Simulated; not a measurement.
# AsH₂ (doublet): wave-function methods side by side at angle H2–As1–H3 = 68.7°, cc-pVDZ

Aim: climb from Hartree-Fock through coupled cluster and multireference methods for AsH₂ (doublet) at one geometry and basis, and see what each rung misses.

Computed with an electronic-structure code, Gaussian basis. Level: cc-pVDZ, core rule «outside noble gas», up to 14 orbitals frozen.

The runs, in order: UHF; CCSD(T) on ROHF; CCSD(T) on UHF; BCCD(T) on ROHF; CISD; CCSDT(Q) on ROHF; CCSDT(Q) on UHF; CASSCF and MRCISD+Q, 3 electrons in 3 orbitals; CASSCF and NEVPT2, 3 electrons in 3 orbitals; CASSCF and MRCISD+Q, 7 electrons in 6 orbitals; CASSCF and NEVPT4(SD), 7 electrons in 6 orbitals; CASSCF and NEVPT2, 7 electrons in 6 orbitals; Full CI.

11 further runs of the same task are left out: 7 that didn't finish, 4 set aside as unsound or not needed.

## (1) The system

The geometry derives from a PBE0/def2-TZVP stationary point (not a proven minimum). One angle is set to the value named; bond lengths are kept. No spin-orbit coupling is included. The filled d shell of As may be among the frozen orbitals whatever the setting's name suggests; the logs give the count.

3 atoms, charge 0, spin multiplicity 2.

Atoms are counted from 1 here; the program's logs count them from 0.

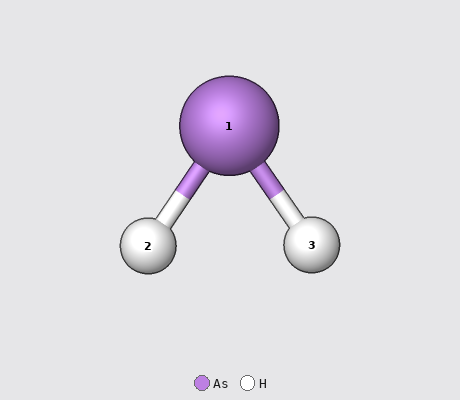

The geometry (arsenic purple, hydrogen white); atoms are numbered from 1 in the order of the file.

In the tables R marks a restricted open-shell determinant and U an unrestricted one; 'pair' is the active space of 3 electrons in 3 orbitals; 'valence' is the active space of 7 electrons in 6 orbitals; energies count from the table's Hartree-Fock row.

## (2) UHF

in.yaml reads:

```yaml
crystal:
  periodic: [false, false, false]
  atoms:
    - {symbol: As, position_ang: [0.000000, -0.033018, 0.000000]}
    - {symbol: H, position_ang: [0.000000, 1.227125, -0.861215]}
    - {symbol: H, position_ang: [0.000000, 1.227117, 0.861226]}
basis:
  gaussian: {orbitals: cc-pVDZ}
magnetization: {spin_polarized: true, initial_magnetization: 1}
hamiltonian: {xc: hf}
output: {orbitals: {seedname: orbitals}}
```

Command:

```console
dft run in.yaml --threads 1 --pin off --events-out ev --progress --plain --max-ram 2393MiB
```

Output:

```text
Functional definition: HF
  name "HF"
  cite "Fock, Z. Phys. 61, 126 (1930) doi:10.1007/BF01340294"
  parent pbe
  exchange = exact_x
  correlation = 0
417 factors; integrals over basis functions are off by at most 1.1e-3 eV
mean field evaluation 1: about -60825.0903 eV, gradient 5.4e0 eV
mean field evaluation 2: about -60825.0921 eV, gradient 5.4e0 eV
mean field evaluation 4: about -60825.4376 eV, gradient 4.4e-1 eV
mean field evaluation 8: about -60825.4419 eV, gradient 6.2e-6 eV
mean field -60825.44186922 eV, -2235.2937597285 hartree, gradient 6.5e-6 eV, S^2 0.764260; 0 other end points of the search recorded, 0 dependent functions left out
reference -60825.44186922 eV, -2235.2937597285 hartree; 18, 17 occupied and 19, 20 virtual orbitals, 417 factors
Total energy: -60825.44186922 eV, -2235.2937597285 hartree
```

It took 1.1 s on 1 thread of Intel Xeon at 2.50GHz, shared host.

From the report: ⟨S²⟩ of the determinant 0.764 (pure doublet: 0.75).

## (3) CCSD(T) on ROHF

in.yaml: that of step 2 with these lines changed.

```diff
@@ -8,4 +8,4 @@
   gaussian: {orbitals: cc-pVDZ}
-magnetization: {spin_polarized: true, initial_magnetization: 1}
-hamiltonian: {xc: hf}
-output: {orbitals: {seedname: orbitals}}
+magnetization: {spin_polarized: false, initial_magnetization: 1}
+correlation: {method: ccsd_t, electrons: outside_noble_gas}
+output: {forces: true}
```

Same command.

Output, shortened:

```text
Functional definition: HF
  name "HF"
  cite "Fock, Z. Phys. 61, 126 (1930) doi:10.1007/BF01340294"
  parent pbe
[...]
417 factors; integrals over basis functions are off by at most 1.1e-3 eV
[...]
mean field -60825.33161489 eV, -2235.2897079568 hartree, gradient 9.1e-6 eV, S^2 0.750000; 0 other end points of the search recorded, 0 dependent functions left out
[...]
14 core orbitals not correlated: weight in the atoms' cores, before any rotation towards them, 1.000 or more for the frozen orbitals, at most 0.000 for the correlated occupied ones
reference -60825.33161489 eV, -2235.2897079568 hartree; 4, 3 occupied and 19, 20 virtual orbitals, 417 factors
second order -2.82569427 eV of doubles, -0.06296190 eV of singles
cycle   1  -3.36742677 eV  change   -4.8e-1 eV  update   5.2e-2
[...]
cycle  11  -3.54514317 eV  change    2.0e-7 eV  update   1.1e-6
perturbative correction -0.07948859 eV, -0.0029211517 hartree
[...]
Total energy: -60828.95624665 eV, -2235.4229107169 hartree
Atom 0 at     0.000000    -0.033018     0.000000 Å, force    -0.000000     0.584427     0.000003 eV/Å
Atom 1 at     0.000000     1.227125    -0.861215 Å, force    -0.000000    -0.292208    -1.222596 eV/Å
Atom 2 at     0.000000     1.227117     0.861226 Å, force     0.000000    -0.292219     1.222593 eV/Å
Dipole moment:     0.000000     0.025870     0.000000 e Å
```

It took 3.4 s on 1 thread of Intel Xeon at 2.50GHz, shared host.

From the report: correlation -3.6246 eV; T1 0.018; largest double amplitude 0.07.

## (4) CCSD(T) on UHF

in.yaml: that of step 3 with these lines changed.

```diff
@@ -8,3 +8,3 @@
   gaussian: {orbitals: cc-pVDZ}
-magnetization: {spin_polarized: false, initial_magnetization: 1}
+magnetization: {spin_polarized: true, initial_magnetization: 1}
 correlation: {method: ccsd_t, electrons: outside_noble_gas}
```

The command is unchanged.

Output, shortened:

```text
Functional definition: HF
  name "HF"
  cite "Fock, Z. Phys. 61, 126 (1930) doi:10.1007/BF01340294"
  parent pbe
[...]
417 factors; integrals over basis functions are off by at most 1.1e-3 eV
[...]
mean field -60825.44186922 eV, -2235.2937597285 hartree, gradient 2.8e-6 eV, S^2 0.764260; 0 other end points of the search recorded, 0 dependent functions left out
14 core orbitals not correlated: weight in the atoms' cores, before any rotation towards them, 1.000 or more for the frozen orbitals, at most 0.000 for the correlated occupied ones
reference -60825.44186922 eV, -2235.2937597285 hartree; 4, 3 occupied and 19, 20 virtual orbitals, 417 factors
second order -2.77357585 eV of doubles, -0.00000000 eV of singles
cycle   1  -3.25023960 eV  change   -4.8e-1 eV  update   5.4e-2
[...]
cycle  10  -3.43983449 eV  change   -2.4e-6 eV  update   1.9e-6
perturbative correction -0.07734943 eV, -0.0028425392 hartree
[...]
Total energy: -60828.95905314 eV, -2235.4230138534 hartree
Atom 0 at     0.000000    -0.033018     0.000000 Å, force    -0.000000     0.585150     0.000003 eV/Å
Atom 1 at     0.000000     1.227125    -0.861215 Å, force     0.000000    -0.292569    -1.222549 eV/Å
Atom 2 at     0.000000     1.227117     0.861226 Å, force    -0.000000    -0.292580     1.222546 eV/Å
Dipole moment:     0.000000     0.025889     0.000000 e Å
```

It took 3 s on 1 thread of Intel Xeon at 2.50GHz, shared host.

From the report: ⟨S²⟩ of the determinant 0.764 (pure doublet: 0.75); correlation -3.5172 eV; T1 0.013; largest double amplitude 0.07.

## (5) BCCD(T) on ROHF

in.yaml: that of step 4 with these lines changed.

```diff
@@ -8,4 +8,3 @@
   gaussian: {orbitals: cc-pVDZ}
-magnetization: {spin_polarized: true, initial_magnetization: 1}
-correlation: {method: ccsd_t, electrons: outside_noble_gas}
-output: {forces: true}
+magnetization: {spin_polarized: false, initial_magnetization: 1}
+correlation: {method: bccd_t, electrons: outside_noble_gas}
```

Launched as before.

Output, shortened:

```text
Functional definition: HF
  name "HF"
  cite "Fock, Z. Phys. 61, 126 (1930) doi:10.1007/BF01340294"
  parent pbe
[...]
417 factors; integrals over basis functions are off by at most 1.1e-3 eV
[...]
mean field -60825.33161489 eV, -2235.2897079568 hartree, gradient 9.1e-6 eV, S^2 0.750000; 0 other end points of the search recorded, 0 dependent functions left out
[...]
14 core orbitals not correlated: weight in the atoms' cores, before any rotation towards them, 1.000 or more for the frozen orbitals, at most 0.000 for the correlated occupied ones
reference -60825.33161489 eV, -2235.2897079568 hartree; 4, 3 occupied and 19, 20 virtual orbitals, 417 factors
second order -2.82569427 eV of doubles, -0.06296190 eV of singles
cycle   1  -3.37678610 eV  change   -4.9e-1 eV  update   5.2e-2
[...]
cycle   9  -3.54441922 eV  change   -1.6e-6 eV  update   7.6e-6
perturbative correction -0.08026552 eV, -0.0029497034 hartree
Total energy: -60828.95629964 eV, -2235.4229126642 hartree
```

It took 1.8 s on 1 thread of Intel Xeon at 2.50GHz, shared host.

From the report: correlation -3.6247 eV; largest double amplitude 0.07.

## (6) CISD

in.yaml: that of step 5 with these lines changed.

```diff
@@ -9,2 +9,2 @@
 magnetization: {spin_polarized: false, initial_magnetization: 1}
-correlation: {method: bccd_t, electrons: outside_noble_gas}
+correlation: {active_space: {ras: {orbitals: [3, 1, 19], electrons: 7, max_holes: 2, max_particles: 2}, fixed_orbitals: true}}
```

Launched as before.

Output:

```text
Functional definition: HF
  name "HF"
  cite "Fock, Z. Phys. 61, 126 (1930) doi:10.1007/BF01340294"
  parent pbe
  exchange = exact_x
  correlation = 0
417 factors; integrals over basis functions are off by at most 1.1e-3 eV
mean field evaluation 1: about -60825.0801 eV, gradient 6.4e0 eV
mean field evaluation 2: about -60825.0816 eV, gradient 6.4e0 eV
mean field evaluation 4: about -60825.3303 eV, gradient 4.6e-1 eV
mean field evaluation 8: about -60825.3316 eV, gradient 1.7e-6 eV
mean field -60825.33161489 eV, -2235.2897079568 hartree, gradient 9.1e-6 eV, S^2 0.750000; 0 other end points of the search recorded, 0 dependent functions left out
reference -60825.33161489 eV, -2235.2897079568 hartree; 18, 17 occupied and 19, 20 virtual orbitals, 417 factors
state -60828.73487176 eV, -2235.4147753397 hartree
Total energy: -60828.73487176 eV, -2235.4147753397 hartree
```

It took 1.7 s on 1 thread of Intel Xeon at 2.50GHz, shared host.

From the report: 2,505 determinants.

## (7) CCSDT(Q) on ROHF

in.yaml: that of step 6 with these lines changed.

```diff
@@ -9,2 +9,2 @@
 magnetization: {spin_polarized: false, initial_magnetization: 1}
-correlation: {active_space: {ras: {orbitals: [3, 1, 19], electrons: 7, max_holes: 2, max_particles: 2}, fixed_orbitals: true}}
+correlation: {method: ccsdt_q, electrons: outside_noble_gas}
```

The command is unchanged.

Output, shortened:

```text
Functional definition: HF
  name "HF"
  cite "Fock, Z. Phys. 61, 126 (1930) doi:10.1007/BF01340294"
  parent pbe
[...]
718 factors; integrals over basis functions are off by at most 1.6e-7 eV
[...]
mean field -60825.33166379 eV, -2235.2897097536 hartree, gradient 8.1e-7 eV, S^2 0.750000; 0 other end points of the search recorded, 0 dependent functions left out
14 core orbitals not correlated: weight in the atoms' cores, before any rotation towards them, 1.000 or more for the frozen orbitals, at most 0.000 for the correlated occupied ones
reference -60825.33166379 eV, -2235.2897097536 hartree; 4, 3 occupied and 19, 20 virtual orbitals, 718 factors
second order -2.82571810 eV of doubles, -0.06296184 eV of singles
cycle   1  -3.36743296 eV  change   -4.8e-1 eV  update   5.7e-2
[...]
cycle  14  -3.63999815 eV  change   -2.1e-7 eV  update   1.2e-7
perturbative correction -0.00329886 eV, -0.0001212308 hartree
Total energy: -60828.97496079 eV, -2235.4235984490 hartree
```

It took 9 s on 1 thread of Intel Xeon at 2.50GHz, shared host.

From the report: correlation -3.6433 eV; T1 0.018; largest double amplitude 0.08.

## (8) CCSDT(Q) on UHF

in.yaml: that of step 7 with these lines changed.

```diff
@@ -8,3 +8,3 @@
   gaussian: {orbitals: cc-pVDZ}
-magnetization: {spin_polarized: false, initial_magnetization: 1}
+magnetization: {spin_polarized: true, initial_magnetization: 1}
 correlation: {method: ccsdt_q, electrons: outside_noble_gas}
```

Launched as before.

Output, shortened:

```text
Functional definition: HF
  name "HF"
  cite "Fock, Z. Phys. 61, 126 (1930) doi:10.1007/BF01340294"
  parent pbe
[...]
718 factors; integrals over basis functions are off by at most 1.6e-7 eV
[...]
mean field -60825.44191799 eV, -2235.2937615207 hartree, gradient 3.9e-6 eV, S^2 0.764260; 0 other end points of the search recorded, 0 dependent functions left out
14 core orbitals not correlated: weight in the atoms' cores, before any rotation towards them, 1.000 or more for the frozen orbitals, at most 0.000 for the correlated occupied ones
reference -60825.44191799 eV, -2235.2937615207 hartree; 4, 3 occupied and 19, 20 virtual orbitals, 718 factors
second order -2.77359940 eV of doubles, -0.00000000 eV of singles
cycle   1  -3.25024583 eV  change   -4.8e-1 eV  update   5.8e-2
[...]
cycle  14  -3.53270134 eV  change   -3.7e-7 eV  update   1.9e-7
perturbative correction -0.00325780 eV, -0.0001197221 hartree
Total energy: -60828.97787714 eV, -2235.4237056227 hartree
```

Run time: 7.5 s. Hardware: 1 thread of Intel Xeon at 2.50GHz, shared host.

From the report: ⟨S²⟩ of the determinant 0.764 (pure doublet: 0.75); correlation -3.5360 eV; T1 0.012; largest double amplitude 0.08.

## (9) CASSCF and MRCISD+Q, 3 electrons in 3 orbitals

in.yaml: that of step 8 with these lines changed.

```diff
@@ -8,3 +8,3 @@
   gaussian: {orbitals: cc-pVDZ}
-magnetization: {spin_polarized: true, initial_magnetization: 1}
-correlation: {method: ccsdt_q, electrons: outside_noble_gas}
+magnetization: {spin_polarized: false, initial_magnetization: 1}
+correlation: {method: fic_mrcisd_q, electrons: outside_noble_gas, active_space: {window: {electrons: 3, orbitals: 3}}}
```

Same command.

Output, shortened:

```text
Functional definition: HF
  name "HF"
  cite "Fock, Z. Phys. 61, 126 (1930) doi:10.1007/BF01340294"
  parent pbe
[...]
417 factors; integrals over basis functions are off by at most 1.1e-3 eV
[...]
mean field -60825.33161489 eV, -2235.2897079568 hartree, gradient 9.1e-6 eV, S^2 0.750000; 0 other end points of the search recorded, 0 dependent functions left out
reference -60825.33161489 eV, -2235.2897079568 hartree; 18, 17 occupied and 19, 20 virtual orbitals, 417 factors
state -60825.81466586 eV, -2235.3074597524 hartree
contracted CI cycle   1: correlation 0.00000000 eV, 0.0000000000 hartree, residual 1.26e1 eV
contracted CI cycle   2: correlation -2.86870393 eV, -0.1054229250 hartree, residual 2.23e0 eV
contracted CI cycle   3: correlation -2.97080041 eV, -0.1091749013 hartree, residual 6.76e-1 eV
contracted CI cycle   4: correlation -2.98103440 eV, -0.1095509935 hartree, residual 2.41e-1 eV
contracted CI cycle   5: correlation -2.98234626 eV, -0.1095992035 hartree, residual 8.79e-2 eV
contracted CI cycle   6: correlation -2.98252431 eV, -0.1096057467 hartree, residual 3.35e-2 eV
contracted CI cycle   7: correlation -2.98254760 eV, -0.1096066027 hartree, residual 1.21e-2 eV
contracted CI cycle   8: correlation -2.98255057 eV, -0.1096067119 hartree, residual 4.12e-3 eV
contracted CI cycle   9: correlation -2.98255090 eV, -0.1096067240 hartree, residual 1.27e-3 eV
state -60825.81466586 eV, -2235.3074597524 hartree; corrected -60828.99649406 eV, -2235.4243897819 hartree
Total energy: -60828.99649406 eV, -2235.4243897819 hartree
```

Wall time 3.7 s (1 thread of Intel Xeon at 2.50GHz, shared host).

From the report: 5 determinants; active occupations 1.97, 1.00, 0.03.

[end of part 1 of 2]
